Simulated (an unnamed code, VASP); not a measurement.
**RbMgF3: VASP beside the unnamed code**

Aim: how closely do two programs agree when they are given the same cell, functional and k mesh?

Calculated with the unnamed code; plane waves, with VASP 6.6.1 beside it; single point at LDA.

### Step 1. Set-up

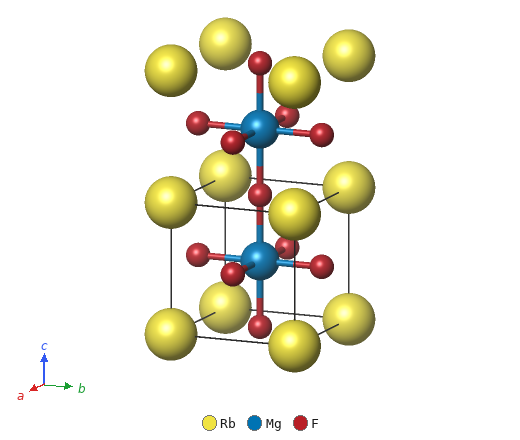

Start, viewed slightly off an axis; rubidium yellow, magnesium blue, fluorine red. 1×1×2 cells are drawn. Some periodic images of atoms are drawn too.

### Step 2. VASP: single point, LDA

With cell and atoms fixed, the geometry can't cause a difference; cores, projectors, grids and the points listed under the comparison can.

Lines of VASP's logs that name or quote its potential files are left out.

Contents of INCAR:

```
SYSTEM = RbMgF3
PREC = Accurate
ENCUT = 520
EDIFF = 1E-07
NELM = 100
ISMEAR = 0
SIGMA = 0.01
LREAL = .FALSE.
ALGO = Normal
GGA = CA
NBANDS = 22
LORBIT = 11
LWAVE = .FALSE.
LCHARG = .FALSE.
KPAR = 2
```

Contents of POSCAR:

```
RbMgF3
1.0
    4.0569340000      0.0000000000      0.0000000000
    0.0000000000      4.0569340000      0.0000000000
    0.0000000000      0.0000000000      4.0569340000
Rb Mg F
1 1 3
Direct
    0.0000000000      0.0000000000      0.0000000000
    0.5000000000      0.5000000000      0.5000000000
    0.5000000000      0.5000000000      0.0000000000
    0.5000000000      0.0000000000      0.5000000000
    0.0000000000      0.5000000000      0.5000000000
```

Contents of KPOINTS:

```
Automatic mesh
0
Gamma
5 5 5
0 0 0
```

Potentials, in the order of the species: Rb_sv, Mg and F (PBE family, release 64).

On the command line:

```
> mpirun -np 2 vasp_std
```

Numbers of over 12 decimals in the logs are rounded to 6 here.

Output:

```text
[banner, memory and clock lines left out]
running    2 mpi-ranks, on    1 nodes
 distrk:  each k-point on    1 cores,    2 groups
 distr:  one band on    1 cores,    1 groups

 POSCAR found type information on POSCAR RbMgF
 POSCAR found :  3 types and       5 ions
|                                                                             |
|               ----> ADVICE to this user running VASP <----                  |
|                                                                             |
|     You enforced a specific xc type in the INCAR file but a different       |
|     [... a line on the potential file left out ...]
|     I HOPE YOU KNOW WHAT YOU ARE DOING!                                     |
|                                                                             |

 LDA part: xc-table for (Slater(with rela. corr.)+CA(PZ))
 , standard interpolation
 POSCAR, INCAR and KPOINTS ok, starting setup
 FFT: planning ... GRIDC
 FFT: planning ... GRID_SOFT
 FFT: planning ... GRID
 WAVECAR not read
 entering main loop
       N       E                     dE             d eps       ncg     rms          rms(c)
DAV:   1     0.183821884237E+03    0.18382E+03   -0.17822E+04   440   0.140E+03
DAV:   2    -0.189854493754E+02   -0.20281E+03   -0.19631E+03   570   0.307E+02
DAV:   3    -0.285291544481E+02   -0.95437E+01   -0.95099E+01   564   0.645E+01
DAV:   4    -0.287304222409E+02   -0.20127E+00   -0.20114E+00   624   0.834E+00
DAV:   5    -0.287357475879E+02   -0.53253E-02   -0.53253E-02   590   0.841E-01    0.805E+00
DAV:   6    -0.269007822566E+02    0.18350E+01   -0.62061E+00   500   0.220E+01    0.443E+00
DAV:   7    -0.268650608080E+02    0.35721E-01   -0.44201E-01   580   0.414E+00    0.233E+00
DAV:   8    -0.268291791797E+02    0.35882E-01   -0.63551E-02   512   0.235E+00    0.519E-01
DAV:   9    -0.268254965747E+02    0.36826E-02   -0.97477E-03   536   0.743E-01    0.134E-01
DAV:  10    -0.268255979046E+02   -0.10133E-03   -0.82020E-04   556   0.197E-01    0.339E-02
DAV:  11    -0.268255900604E+02    0.78441E-05   -0.24820E-05   548   0.392E-02    0.179E-02
DAV:  12    -0.268255900927E+02   -0.32272E-07   -0.43535E-06   536   0.144E-02    0.306E-03
DAV:  13    -0.268255899335E+02    0.15925E-06   -0.73337E-07   542   0.581E-03    0.100E-03
DAV:  14    -0.268255899217E+02    0.11721E-07   -0.37037E-08   286   0.136E-03
   1 F= -.26825590E+02 E0= -.26825590E+02  d E =-.186325E-25
```

OUTCAR, selected parts (step 2):

```text
ion  position               nearest neighbor table
   1  0.000  0.000  0.000-   3 2.87   4 2.87   5 2.87   4 2.87   5 2.87   3 2.87   5 2.87   5 2.87
                             3 2.87   4 2.87   4 2.87   3 2.87   2 3.51   2 3.51   2 3.51   2 3.51
   2  0.500  0.500  0.500-   3 2.03   4 2.03   5 2.03   3 2.03   4 2.03   5 2.03   1 3.51   1 3.51
                             1 3.51   1 3.51   1 3.51   1 3.51   1 3.51   1 3.51
   3  0.500  0.500  0.000-   2 2.03   2 2.03   1 2.87   1 2.87   1 2.87   1 2.87
   4  0.500  0.000  0.500-   2 2.03   2 2.03   1 2.87   1 2.87   1 2.87   1 2.87
   5  0.000  0.500  0.500-   2 2.03   2 2.03   1 2.87   1 2.87   1 2.87   1 2.87

  LATTYP: Found a simple cubic cell.
 ALAT       =     4.0569340000

 Subroutine GETGRP returns: Found 48 space group operations
 (whereof 48 operations were pure point group operations)

The static configuration has the point symmetry O_h .

 Found     10 irreducible k-points:

   k-points           NKPTS =     10   k-points in BZ     NKDIM =     10   number of bands    NBANDS=     22

   dimension x,y,z NGX =    30 NGY =   30 NGZ =   30
   dimension x,y,z NGXF=    60 NGYF=   60 NGZF=   60

   ENCUT  =  520.0 eV  38.22 Ry    6.18 a.u.   7.54  7.54  7.54*2*pi/ulx,y,z

   NELECT =      32.0000    total number of electrons

 k-points in reciprocal lattice and weights: Automatic mesh
   0.00000000  0.00000000  0.00000000       0.008
   0.20000000  0.00000000  0.00000000       0.048
   0.40000000  0.00000000  0.00000000       0.048
   0.20000000  0.20000000  0.00000000       0.096
   0.40000000  0.20000000  0.00000000       0.192
   0.40000000  0.40000000  0.00000000       0.096
   0.20000000  0.20000000  0.20000000       0.064
   0.40000000  0.20000000  0.20000000       0.192
   0.40000000  0.40000000  0.20000000       0.192
   0.40000000  0.40000000  0.40000000       0.064

 average (electrostatic) potential at core
       1 -35.6685       2 -37.9141       3 -77.2362       4 -77.2362       5 -77.2362

 E-fermi :  -1.9126

 k-point     1 :       0.0000    0.0000    0.0000
  band No.  band energies     occupation
    ...
     12      -2.5281      2.00000
     13      -2.5281      2.00000
     14      -2.0885      2.00000
     15      -2.0885      2.00000
     16      -2.0885      2.00000
     17       5.0896      0.00000
     18       7.6046      0.00000
     19       7.6046      0.00000
     20      10.3131      0.00000
     21      10.3131      0.00000
    ...

 k-point     2 :       0.2000    0.0000    0.0000
  band No.  band energies     occupation
    ...
     12      -2.5939      2.00000
     13      -2.5939      2.00000
     14      -2.4772      2.00000
     15      -2.1822      2.00000
     16      -2.1822      2.00000
     17       5.8089      0.00000
     18       7.9892      0.00000
     19       8.1643      0.00000
     20      10.5221      0.00000
     21      10.5221      0.00000
    ...

 k-point     3 :       0.4000    0.0000    0.0000
  band No.  band energies     occupation
    ...
     12      -2.7712      2.00000
     13      -2.6144      2.00000
     14      -2.6144      2.00000
     15      -2.3893      2.00000
     16      -2.3893      2.00000
     17       7.3375      0.00000
     18       8.6475      0.00000
     19       8.6739      0.00000
     20      10.8438      0.00000
     21      10.8438      0.00000
    ...

  Total       -1.8453741     -1.8453741     -1.8453741     -0.0000000      0.0000000     -0.0000000
  in kB      -44.2793428    -44.2793428    -44.2793428     -0.0000000      0.0000000     -0.0000000
  external PRESSURE =     -44.2793428 kB  Pullay stress =       0.0000000 kB

  energy-cutoff  :      520.00
  volume of cell :       66.77
      direct lattice vectors                 reciprocal lattice vectors
     4.056934000  0.000000000  0.000000000     0.246491562  0.000000000  0.000000000
     0.000000000  4.056934000  0.000000000     0.000000000  0.246491562  0.000000000
     0.000000000  0.000000000  4.056934000     0.000000000  0.000000000  0.246491562

 POSITION                                       TOTAL-FORCE (eV/Angst)
 -----------------------------------------------------------------------------------
      0.00000      0.00000      0.00000         0.000000      0.000000      0.000000
      2.02847      2.02847      2.02847         0.000000      0.000000      0.000000
      2.02847      2.02847      0.00000         0.000000      0.000000      0.000000
      2.02847      0.00000      2.02847         0.000000      0.000000      0.000000
      0.00000      2.02847      2.02847         0.000000      0.000000      0.000000
 -----------------------------------------------------------------------------------
    total drift:                                0.000000      0.000000     -0.000000

  FREE ENERGIE OF THE ION-ELECTRON SYSTEM (eV)
  ---------------------------------------------------
  free  energy   TOTEN  =       -26.8255899217 eV

  energy  without entropy=      -26.8255899217  energy(sigma->0) =      -26.82558992

 total charge
# of ion       s       p       d       tot
------------------------------------------
    1        1.936   5.370   0.033   7.338
    2        0.122   0.150   0.072   0.344
    3        1.721   4.371   0.000   6.092
    4        1.721   4.371   0.000   6.092
    5        1.721   4.371   0.000   6.092
--------------------------------------------------
tot          7.220  18.633   0.105  25.958

[... 3 further parts left out ...]
```

The run ends at a pressure of -4.43 GPa.

### Step 3. The unnamed code: single point, LDA

The unnamed code runs on its default PAW (the set named soft_2) files.

The same cell, functional (in two slightly different forms), mesh and smearing now go to the unnamed code, which takes its cutoff from its data sets.

Contents of input.yaml:

```yaml
crystal:
  lattice:
    - [4.056934, 0.0, 0.0]
    - [0.0, 4.056934, 0.0]
    - [0.0, 0.0, 4.056934]
  atoms:
    - { symbol: Rb, position: [0.0, 0.0, 0.0] }
    - { symbol: Mg, position: [0.5, 0.5, 0.5] }
    - { symbol: F, position: [0.5, 0.5, 0.0] }
    - { symbol: F, position: [0.5, 0.0, 0.5] }
    - { symbol: F, position: [0.0, 0.5, 0.5] }
hamiltonian:
  xc: lda
  pseudopotentials: { kind: paw }
kpoints:
  mp_grid: { grid: [5, 5, 5] }
scf:
  occupations: { method: gaussian, width: 0.01 }
  n_extra_bands: 5
output:
  forces: true
  stress: true
  eigenvalues: true
  write_density: true
  write_potential: true
  elf: true
  volumetric_format: npy
```

On the command line:

```
> dft run input.yaml --threads 2 --pin off --max-ram 4608MiB --backend cpu --events-out ev --progress --plain --runs-dir out
```

Output:

```text
scf.n_extra_bands = 5 over 20 filled bands (N_el = 40.0): the run solves 25 bands
Engine: dft, aarch64-unknown-linux-gnu
Pseudopotentials: kind: paw
Pseudopotential: Rb, paw, valence charge 9, recommended cutoff 420 eV (normal), Rb.paw
Pseudopotential: Mg, paw, valence charge 10, recommended cutoff 420 eV (normal), Mg.paw
Pseudopotential: F, paw, valence charge 7, recommended cutoff 420 eV (normal), F.paw
Functional definition: SPW92
  exchange = slater_x
  correlation = pw_c
Crystal: 5 atoms, lattice volume = 66.772 Å³
Basis set: ecut = 420 eV, 1309 PW (Γ)
Bands: 25, of which v1, the nominal top of the filled ones, is band 20 counted from 1 (19 counted from 0)
Symmetry: 48 space group operations
Space group: Pm-3m (ITA 221), of the structure as read, at distance tolerance 4.1e-5 Å
k-points: 10 of 125
Non-local potential: Rb, projectors of the file, l = 0: 3, l = 1: 2, l = 2: 2
Non-local potential: Mg, projectors of the file, l = 0: 3, l = 1: 2, l = 2: 1
Non-local potential: F, projectors of the file, l = 0: 2, l = 1: 2, l = 2: 1
PAW form: soft (Blöchl's): semilocal exchange-correlation on the pseudo side does not see the compensation charge
PAW frozen core: Rb, regenerated for the run's functional, and the local potential with it (the file was generated under x = pbe(κ = 0.804, μ = 0.219515), c = pbe(β = 0.066725))
PAW frozen core: Mg, regenerated for the run's functional, and the local potential with it (the file was generated under x = pbe(κ = 0.804, μ = 0.219515), c = pbe(β = 0.066725))
PAW frozen core: F, regenerated for the run's functional, and the local potential with it (the file was generated under x = pbe(κ = 0.804, μ = 0.219515), c = pbe(β = 0.066725))
PAW one-centre angular grid: Rb, 110 points (default); XC on 64 Gauss nodes
PAW one-centre angular grid: Mg, 110 points (default); XC on 64 Gauss nodes
PAW one-centre angular grid: F, 110 points (default); XC on 64 Gauss nodes
Initial density: superposition of atomic densities (neutral atoms: chi_scale 0, normalization atom), corrected by the library's trained network
Initial wavefunctions: pseudopotential atomic-orbital guess
Functional: x = slater, c = lda
SCF iter   1: F=—  HF=-7462.025048 eV  |F-HF|=—  |Δ(HF+E_count)|=         —  Δρ=1.95e-2  dr2=1.75e-1  ethr=1.77e-3  ⟨swp⟩=6.6  Hψ=1277  notcnv=0
preconditioner: auto → Resta (q_TF=auto, 2.505 Å⁻¹)  ε∞=3.0  [insulator: Δε(μ)=6.811 eV  Ē_g=17.963 eV  σ=0.010 eV  W_gap=1.00  n_scr=18 (ndim 8)  ℏωp=25.7 eV  f_vac=0.021  D(μ)=0.00/eV (n_scr^D=0)  ε∞_Penn≈3.0]
SCF iter   2: F=—  HF=-7461.970762 eV  |F-HF|=—  |Δ(HF+E_count)|=   5.43e-2  Δρ=5.11e-3  dr2=5.04e-3  ethr=4.39e-4  ⟨swp⟩=2.1  Hψ=495  notcnv=0  defer=9
SCF iter   3: F=—  HF=-7461.968985 eV  |F-HF|=—  |Δ(HF+E_count)|=   1.78e-3  Δρ=2.06e-3  dr2=1.54e-3  ethr=1.26e-5  ⟨swp⟩=2.1  Hψ=454  notcnv=0  defer=10
SCF iter   4: F=—  HF=-7461.968646 eV  |F-HF|=—  |Δ(HF+E_count)|=   3.39e-4  Δρ=8.28e-4  dr2=2.23e-4  ethr=3.86e-6  ⟨swp⟩=1.0  Hψ=240  notcnv=0  defer=10
SCF iter   5: F=—  HF=-7461.968570 eV  |F-HF|=—  |Δ(HF+E_count)|=   7.58e-5  Δρ=1.55e-4  dr2=8.15e-6  ethr=5.58e-7  ⟨swp⟩=2.0  Hψ=280  notcnv=0  defer=10
SCF iter   6: F=—  HF=-7461.968575 eV  |F-HF|=—  |Δ(HF+E_count)|=   4.92e-6  Δρ=1.22e-5  dr2=6.56e-8  ethr=2.50e-10  ⟨swp⟩=12.8  Hψ=2110  notcnv=0
SCF iter   7: F=-7461.968575 eV  HF=-7461.968575 eV  |F-HF|=5.28e-10  |Δ(HF+E_count)|=   2.09e-9  Δρ=1.67e-6  dr2=2.23e-9  ethr=1.64e-10  ⟨swp⟩=6.4  Hψ=1500  notcnv=0
SCF 1 converged in 7 iterations: F = -7461.968575 eV  dr2 = 2.23e-9
  greatest PAW one-centre occupation: 1.000 electrons in one spin orbital (limit 2), on the Mg atom at site 1 (counted from 0), in its partial waves of l = 0
SCF converged after 7 iterations
Free energy (F): -7461.968575 eV
Harris-Foulkes:  -7461.968575 eV  (|F-HF|=5.28e-10)
Internal energy: -7461.968575 eV  (E = F + TS)
E sigma→0 (E₀):  -7461.968575 eV
Fermi energy:    6.323999 eV
--- Per-component energies (eV) ---
  E_band       = -468.353335
  E_kinetic    = 889.626283
  E_local      = -3744.726037  (includes V_loc(G=0)·N_el)
  E_nonlocal   = 500.402408
  E_hartree    = 1318.396713
  E_xc         = -394.814451
  E_vxc        = -480.625191  (∫ρ·V_xc dr)
  E_paw        = -3357.637554  (= ΣΔE_a)
  E_vpaw       = -269.832867  (= ΣTr[D̂ρ^β])
  E_aug_tail   = 0.006205  (compensation charges beyond the density's cutoff)
  E_ewald      = -2673.983636
  E_core_change = 0.761494  (= ΣΔE_core)
  E_smearing   = -0.000000  (= −TS)
  E_closure    = 0.000000  (closes the sum)
  Σ components = -7461.968575   (vs F -7461.968575, Δ=0.00e0)
--- Forces (eV/Å), atoms counted from 1 ---
  atom   1  Rb    -0.00000000     0.00000000     0.00000000
  atom   2  Mg     0.00000000    -0.00000000     0.00000000
  atom   3  F      0.00000000     0.00000000    -0.00000000
  atom   4  F      0.00000000    -0.00000000     0.00000000
  atom   5  F      0.00000000    -0.00000000     0.00000000
  max |Σ_I F_I| component: 1.58e-28 eV/Å
--- Stress (GPa, compression-positive) ---
       -4.256940      -0.000000       0.000000
        0.000000      -4.256940       0.000000
        0.000000       0.000000      -4.256940
  P = ⅓ Tr σ = -4.2569 GPa (-42.569 kbar)
--- Band table (eV; the first three rows and the last of 10) ---
  k-point 0: bands = [... 16 lower, 2.2402, 2.6813, 2.6813, 2.6813, 9.8639, 12.4081, 12.4081, 15.1176, ... 1 higher]
  k-point 1: bands = [... 16 lower, 2.1755, 2.2941, 2.5881, 2.5881, 10.5821, 12.7906, 12.9632, 15.3228, ... 1 higher]
  k-point 2: bands = [... 16 lower, 2.1561, 2.1561, 2.3825, 2.3825, 12.1111, 13.4275, 13.4726, 15.6378, ... 1 higher]
  k-point 9: bands = [... 16 lower, 1.8306, 2.7318, 2.7318, 2.7841, 12.9016, 13.1599, 13.1599, 16.5130, ... 1 higher]
```

Elapsed: 1.7 s, on 2 threads of Arm Neoverse V1, shared host; peak memory 0.29 GiB.

The run ends at a pressure of -4.26 GPa.

### Step 4. Side by side

Known differences besides the PAW data sets themselves: the two LDA forms differ slightly; the data sets hold 40 valence electrons in the unnamed code (default PAW (the set named soft_2) files) and 32 in VASP; the cutoff is 420 eV in the unnamed code and 520 eV in VASP; the unnamed code makes its cores anew for this functional, VASP keeps those of its PBE data sets. Total energies have different zeros and are not compared.

Both answers:

```tsv
quantity	unnamed code	VASP	difference
pressure (GPa)	-4.26	-4.43	+0.17
gap on the k mesh (eV)	7.080	7.074	+0.006
```

The unnamed code's pressure holds a Pulay correction of 0.73 GPa; VASP's holds none.

### Step 5. Summary of results

```
difference in gap on the k mesh (single point, LDA) : 0.0060 eV
```

In words: The difference in gap on the k mesh is 0.0060 eV (single point, LDA), within the 0.08 eV picked in this series as the mark of a large difference. How closely two codes agree says nothing of how well the functional describes the real material.

[Lines on the potential files, build, host, timing and source positions are cut from VASP's logs without a mark.]

[Logs are printed without paths, hosts, clocks, repeated set-up lines and the standing remarks that a program may print on its own settings, such as how far it seeks lower states.]

[Hosts, paths, dates, database ids (printed as entryN), source tags and the programs' standing remarks are cut or masked in the printed files.]
